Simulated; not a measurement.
# AlSiH₄ (doublet): one geometry, many settings at distance Al1–H4 along a hydrogen transfer = 1.786 Å

What do other methods and options give for AlSiH₄ (doublet) at this geometry, and how long do they take?

Method: the settings change from run to run; program: unnamed code, Gaussian basis.

9 further runs of the same task are left out: 2 for a mislabelled method, 4 that didn't finish, 3 set aside as unsound or not needed.

**1. The system**

The geometry derives from fragments relaxed apart (PBE0/def2-TZVP) and kept rigid, so it is no stationary point. A hydrogen atom is moved between rigid fragments.

6 atoms, charge 0, spin multiplicity 2.

Atoms are counted from 1 here; the program's logs count them from 0.

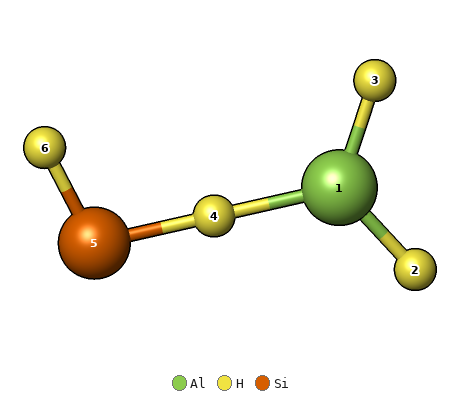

The structure; aluminium green, hydrogen yellow, silicon orange; atoms are numbered from 1 in the order of the file.

**2. HF/def2-mTZVP**

File in.yaml:

```yaml
crystal:
  periodic: [false, false, false]
  atoms:
    - {symbol: Al, position_ang: [-1.729233, 0.025233, 0.000000]}
    - {symbol: H, position_ang: [-2.522157, 1.398618, 0.000000]}
    - {symbol: H, position_ang: [-2.522157, -1.348151, 0.000000]}
    - {symbol: H, position_ang: [0.056767, 0.025233, 0.000000]}
    - {symbol: Si, position_ang: [1.762767, 0.025233, 0.000000]}
    - {symbol: H, position_ang: [2.159201, -1.454280, 0.000000]}
basis:
  gaussian: {orbitals: def2-mTZVP}
magnetization: {spin_polarized: true, initial_magnetization: 1}
hamiltonian: {xc: hf}
scf: {lower_state_search: off}
output: {orbitals: {seedname: orbitals}}
```

Command:

```console
> dft run in.yaml --threads 1 --pin off --events-out ev --progress --plain --max-ram 2393MiB
```

Standard output:

```text
Functional definition: HF
  name "HF"
  cite "Fock, Z. Phys. 61, 126 (1930) doi:10.1007/BF01340294"
  parent pbe
  exchange = exact_x
  correlation = 0
these checks for a lower state are left out or cut short: stability, starts, cluster_reference, orbital_swaps, neighbouring_geometries, increment
521 factors; integrals over basis functions are off by at most 7.4e-4 eV
mean field evaluation 1: about -14503.7368 eV, gradient 8.8e0 eV
mean field evaluation 2: about -14503.9125 eV, gradient 9.1e0 eV
mean field evaluation 4: about -14505.0503 eV, gradient 1.0e0 eV
mean field evaluation 8: about -14505.0848 eV, gradient 5.5e-2 eV
mean field evaluation 16: about -14505.0851 eV, gradient 3.1e-6 eV
mean field -14505.08507064 eV, -533.0520444462 hartree, gradient 3.1e-6 eV, S^2 0.763987; 0 other end points of the search recorded, 0 dependent functions left out
reference -14505.08507064 eV, -533.0520444462 hartree; 16, 15 occupied and 40, 41 virtual orbitals, 521 factors
Total energy: -14505.08507064 eV, -533.0520444462 hartree
Checks for a lower state left out: stability, starts, cluster_reference, orbital_swaps, neighbouring_geometries, increment
```

It took 0.45 s on 1 thread of Intel Xeon Platinum 8375C at 2.90GHz, shared host.

From the report: ⟨S²⟩ of the determinant 0.764 (pure doublet: 0.75).

**3. CISD/cc-pVDZ**

in.yaml: that of step 2 with these lines changed.

```diff
@@ -10,6 +10,5 @@
 basis:
-  gaussian: {orbitals: def2-mTZVP}
-magnetization: {spin_polarized: true, initial_magnetization: 1}
-hamiltonian: {xc: hf}
+  gaussian: {orbitals: cc-pVDZ}
+magnetization: {spin_polarized: false, initial_magnetization: 1}
+correlation: {active_space: {ras: {orbitals: [5, 1, 40], electrons: 11, max_holes: 2, max_particles: 2}, fixed_orbitals: true}}
 scf: {lower_state_search: off}
-output: {orbitals: {seedname: orbitals}}
```

Launched as before.

Standard output:

```text
Functional definition: HF
  name "HF"
  cite "Fock, Z. Phys. 61, 126 (1930) doi:10.1007/BF01340294"
  parent pbe
  exchange = exact_x
  correlation = 0
these checks for a lower state are left out or cut short: stability, starts, cluster_reference, orbital_swaps, neighbouring_geometries, increment
538 factors; integrals over basis functions are off by at most 1.5e-3 eV
mean field evaluation 1: about -14504.0692 eV, gradient 1.1e1 eV
mean field evaluation 2: about -14504.0710 eV, gradient 1.1e1 eV
mean field evaluation 4: about -14505.0143 eV, gradient 1.1e0 eV
mean field evaluation 8: about -14505.0245 eV, gradient 1.1e-3 eV
mean field -14505.02453310 eV, -533.0498197326 hartree, gradient 2.4e-6 eV, S^2 0.750000; 0 other end points of the search recorded, 0 dependent functions left out
reference -14505.02453310 eV, -533.0498197326 hartree; 16, 15 occupied and 40, 41 virtual orbitals, 538 factors
state -14510.08779651 eV, -533.2358912309 hartree
Total energy: -14510.08779651 eV, -533.2358912309 hartree
Checks for a lower state left out: stability, starts, cluster_reference, orbital_swaps, neighbouring_geometries, increment
```

Run time: 6 s. Hardware: 1 thread of Intel Xeon Platinum 8375C at 2.90GHz, shared host.

From the report: 60,032 determinants.

**4. CCSD(T) on UHF/def2-SVP**

in.yaml: that of step 3 with these lines changed.

```diff
@@ -10,5 +10,5 @@
 basis:
-  gaussian: {orbitals: cc-pVDZ}
-magnetization: {spin_polarized: false, initial_magnetization: 1}
-correlation: {active_space: {ras: {orbitals: [5, 1, 40], electrons: 11, max_holes: 2, max_particles: 2}, fixed_orbitals: true}}
-scf: {lower_state_search: off}
+  gaussian: {orbitals: def2-SVP}
+magnetization: {spin_polarized: true, initial_magnetization: 1}
+correlation: {method: ccsd_t, electrons: outside_noble_gas}
+output: {forces: true}
```

Launched as before.

Standard output:

```text
Functional definition: HF
  name "HF"
  cite "Fock, Z. Phys. 61, 126 (1930) doi:10.1007/BF01340294"
  parent pbe
  exchange = exact_x
  correlation = 0
535 factors; integrals over basis functions are off by at most 1.7e-3 eV
mean field evaluation 1: about -14499.4049 eV, gradient 8.7e0 eV
mean field evaluation 2: about -14499.4066 eV, gradient 8.7e0 eV
mean field evaluation 4: about -14500.4622 eV, gradient 9.8e-1 eV
mean field evaluation 8: about -14500.4935 eV, gradient 1.1e-2 eV
mean field evaluation 16: about -14500.4824 eV, gradient 3.9e-1 eV
mean field evaluation 32: about -14500.4935 eV, gradient 1.7e-6 eV
mean field evaluation 64: about -14498.2604 eV, gradient 5.1e-4 eV
mean field evaluation 96: about -14497.4099 eV, gradient 1.0e0 eV
mean field evaluation 128: about -14498.2604 eV, gradient 5.1e-4 eV
mean field -14500.49353584 eV, -532.8833086547 hartree, gradient 1.7e-6 eV, S^2 0.771165; 8 other end points of the search recorded, 0 dependent functions left out
determinant -14500.49353584 eV, -532.8833086547 hartree, with singles and doubles -14505.79008892 eV, -533.0779533903 hartree
determinant -14499.16910278 eV, -532.8346366375 hartree, with singles and doubles -14504.57470575 eV, -533.0332888826 hartree
determinant -14498.26043838 eV, -532.8012438365 hartree, with singles and doubles -14503.29482283 eV, -532.9862540526 hartree
determinant -14497.69334209 eV, -532.7804034325 hartree, with singles and doubles -14502.92191191 eV, -532.9725498291 hartree
determinant -14497.66951535 eV, -532.7795278157 hartree, with singles and doubles -14502.97625249 eV, -532.9745468087 hartree
10 core orbitals not correlated: weight in the atoms' cores, before any rotation towards them, 1.000 or more for the frozen orbitals, at most 0.000 for the correlated occupied ones
reference -14500.49353584 eV, -532.8833086547 hartree; 6, 5 occupied and 40, 41 virtual orbitals, 535 factors
second order -4.09143857 eV of doubles, -0.00000000 eV of singles
cycle   1  -5.29658902 eV  change   -3.6e-5 eV  update   2.3e-3
cycle   2  -5.29680562 eV  change   -2.2e-4 eV  update   1.7e-3
cycle   3  -5.29679868 eV  change    6.9e-6 eV  update   1.1e-3
cycle   4  -5.29675901 eV  change    4.0e-5 eV  update   4.5e-4
cycle   5  -5.29714340 eV  change   -3.8e-4 eV  update   1.8e-4
cycle   6  -5.29740343 eV  change   -2.6e-4 eV  update   5.7e-5
cycle   7  -5.29746019 eV  change   -5.7e-5 eV  update   2.8e-5
cycle   8  -5.29743831 eV  change    2.2e-5 eV  update   1.7e-5
cycle   9  -5.29742347 eV  change    1.5e-5 eV  update   8.9e-6
cycle  10  -5.29742284 eV  change    6.3e-7 eV  update   5.1e-6
cycle  11  -5.29742817 eV  change   -5.3e-6 eV  update   2.5e-6
cycle  12  -5.29742886 eV  change   -6.9e-7 eV  update   9.6e-7
cycle  13  -5.29742844 eV  change    4.3e-7 eV  update   5.0e-7
cycle  14  -5.29742830 eV  change    1.3e-7 eV  update   2.5e-7
perturbative correction -0.12540622 eV, -0.0046085935 hartree
the calculation of the forces begins
Total energy: -14505.91637036 eV, -533.0825941476 hartree
Atom 0 at    -1.729233     0.025233     0.000000 Å, force     0.775576    -0.250616    -0.000000 eV/Å
Atom 1 at    -2.522157     1.398618     0.000000 Å, force     0.382398    -0.053910     0.000000 eV/Å
Atom 2 at    -2.522157    -1.348151     0.000000 Å, force     0.275863     0.089153    -0.000000 eV/Å
Atom 3 at     0.056767     0.025233     0.000000 Å, force    -1.539074    -0.240426    -0.000000 eV/Å
Atom 4 at     1.762767     0.025233     0.000000 Å, force     0.728717     0.621137     0.000000 eV/Å
Atom 5 at     2.159201    -1.454280     0.000000 Å, force    -0.623481    -0.165337    -0.000000 eV/Å
Dipole moment:    -0.676513    -0.028408    -0.000000 e Å
```

Run time: 15 s. Hardware: 1 thread of Intel Xeon Platinum 8375C at 2.90GHz, shared host.

From the report: ⟨S²⟩ of the determinant 0.771 (pure doublet: 0.75); correlation -5.4228 eV; T1 0.026; largest double amplitude 0.06.

**5. BCCD on ROHF/cc-pVDZ**

in.yaml: that of step 4 with these lines changed.

```diff
@@ -10,5 +10,6 @@
 basis:
-  gaussian: {orbitals: def2-SVP}
-magnetization: {spin_polarized: true, initial_magnetization: 1}
-correlation: {method: ccsd_t, electrons: outside_noble_gas}
+  gaussian: {orbitals: cc-pVDZ}
+magnetization: {spin_polarized: false, initial_magnetization: 1}
+hamiltonian: {pseudopotentials: {relativity: scalar}}
+correlation: {method: bccd, electrons: outside_noble_gas}
 output: {forces: true}
```

Same command.

Standard output:

```text
Functional definition: HF
  name "HF"
  cite "Fock, Z. Phys. 61, 126 (1930) doi:10.1007/BF01340294"
  parent pbe
  exchange = exact_x
  correlation = 0
538 factors; integrals over basis functions are off by at most 1.5e-3 eV
mean field evaluation 1: about -14529.5758 eV, gradient 1.1e1 eV
mean field evaluation 2: about -14529.5776 eV, gradient 1.1e1 eV
mean field evaluation 4: about -14530.5198 eV, gradient 1.1e0 eV
mean field evaluation 8: about -14530.5299 eV, gradient 1.1e-3 eV
mean field evaluation 16: about -14529.6285 eV, gradient 4.0e0 eV
mean field evaluation 32: about -14529.1833 eV, gradient 6.0e-4 eV
mean field evaluation 64: about -14528.3975 eV, gradient 3.5e0 eV
mean field -14530.52993206 eV, -533.9871258563 hartree, gradient 2.4e-6 eV, S^2 0.750000; 4 other end points of the search recorded, 0 dependent functions left out
mean field evaluation 96: about -14530.6429 eV, gradient 3.0e-4 eV
determinant -14530.52993206 eV, -533.9871258563 hartree, with singles and doubles -14536.08308425 eV, -534.1912004353 hartree
determinant -14529.18333727 eV, -533.9376394106 hartree, with singles and doubles -14534.88559622 eV, -534.1471935616 hartree
determinant -14527.84558291 eV, -533.8884778445 hartree, with singles and doubles -14533.63335724 eV, -534.1011746279 hartree
10 core orbitals not correlated: weight in the atoms' cores, before any rotation towards them, 1.000 or more for the frozen orbitals, at most 0.000 for the correlated occupied ones
reference -14530.52993206 eV, -533.9871258563 hartree; 6, 5 occupied and 40, 41 virtual orbitals, 538 factors
second order -4.26073344 eV of doubles, -0.06023453 eV of singles
cycle   1  -5.54984132 eV  change    3.3e-3 eV  update   6.8e-3
cycle   2  -5.54751836 eV  change    2.3e-3 eV  update   2.0e-3
cycle   3  -5.54600150 eV  change    1.5e-3 eV  update   1.4e-3
cycle   4  -5.54552469 eV  change    4.8e-4 eV  update   8.8e-4
cycle   5  -5.54573690 eV  change   -2.1e-4 eV  update   5.0e-4
cycle   6  -5.54578096 eV  change   -4.4e-5 eV  update   2.4e-4
cycle   7  -5.54580266 eV  change   -2.2e-5 eV  update   8.1e-5
cycle   8  -5.54581969 eV  change   -1.7e-5 eV  update   2.9e-5
cycle   9  -5.54581816 eV  change    1.5e-6 eV  update   1.4e-5
cycle  10  -5.54581365 eV  change    4.5e-6 eV  update   6.5e-6
cycle  11  -5.54581245 eV  change    1.2e-6 eV  update   2.9e-6
cycle  12  -5.54581231 eV  change    1.4e-7 eV  update   1.4e-6
cycle  13  -5.54581268 eV  change   -3.6e-7 eV  update   7.5e-7
cycle  14  -5.54581280 eV  change   -1.3e-7 eV  update   4.8e-7
the calculation of the forces begins
Total energy: -14536.07574487 eV, -534.1909307178 hartree
Relativity: scalar
Atom 0 at    -1.729233     0.025233     0.000000 Å, force     0.814060    -0.259093     0.000000 eV/Å
Atom 1 at    -2.522157     1.398618     0.000000 Å, force     0.340443     0.031318     0.000000 eV/Å
Atom 2 at    -2.522157    -1.348151     0.000000 Å, force     0.229064     0.006433    -0.000000 eV/Å
Atom 3 at     0.056767     0.025233     0.000000 Å, force    -1.613477    -0.231807     0.000000 eV/Å
Atom 4 at     1.762767     0.025233     0.000000 Å, force     0.818551     0.742198    -0.000000 eV/Å
Atom 5 at     2.159201    -1.454280     0.000000 Å, force    -0.588641    -0.289048    -0.000000 eV/Å
Dipole moment:    -0.697892    -0.015076     0.000000 e Å
```

Run time: 13 s. Hardware: 1 thread of Intel Xeon Platinum 8375C at 2.90GHz, shared host.

From the report: correlation -5.5458 eV; largest double amplitude 0.06.

**6. All runs side by side**

Where basis and cores are those of an earlier UCCSDT(Q)/cc-pVDZ run (-14510.7558 eV), and the state is the same kind, the miss against it is given.

```csv
level,correlated,functions,energy (eV),from UCCSDT(Q) (meV),time
HF/def2-mTZVP,,56,-14505.0851,,0.45 s
CISD/cc-pVDZ,outside noble gas,56,-14510.0878,668.0,6 s
CCSD(T) on UHF/def2-SVP,outside noble gas,56,-14505.9164,,15 s
BCCD on ROHF/cc-pVDZ (relativity set),outside noble gas,56,-14536.0757,,13 s
```

**7. What came out**

```
quantity                          value
    runs                              4
quickest          HF/def2-mTZVP, 0.45 s
 slowest  CCSD(T) on UHF/def2-SVP, 15 s
```

What this shows: Total energies in different bases, with other cores or another treatment of relativity can't be set against each other. CCSD(T) on UHF/def2-SVP took 33 times as long as HF/def2-mTZVP; the jobs differ in more than the method.
